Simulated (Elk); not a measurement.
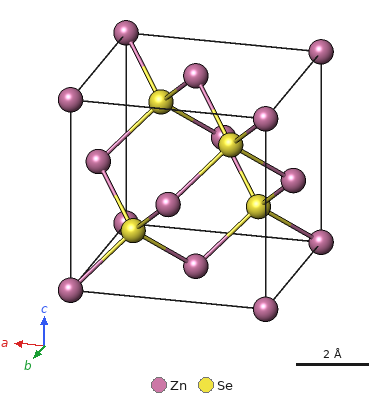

Shown here is a ball-and-stick view of the crystal, taken from a general direction. The conventional unit cell is outlined; an atom on or near a face, edge or corner is repeated at each equivalent position.

What structure is drawn here?

Its composition is ZnSe. Symmetry: F-43m (No. 216), face-centred cubic lattice. The arrangement is known as zinc blende (sphalerite type). With Z = 4, the cell contains 4 Zn, 4 Se. The coordination shell of Zn holds four Se in a tetrahedral arrangement at about 2.5 Å. Each Se has four Zn in a tetrahedral arrangement at about 2.5 Å. The bonds build a three-dimensional framework.

The structure was taken from a structure as deposited in the Crystallography Open Database. Earlier steps of the study may have refined or changed the cell and positions. Elk was used for an electronic-structure calculation on it.

Time and hardware: the Elk run behind this (2 atoms in its input) took 2 min on one thread of Arm Neoverse N1. The command was `OMP_NUM_THREADS=1 elk`. The host was shared with other jobs.
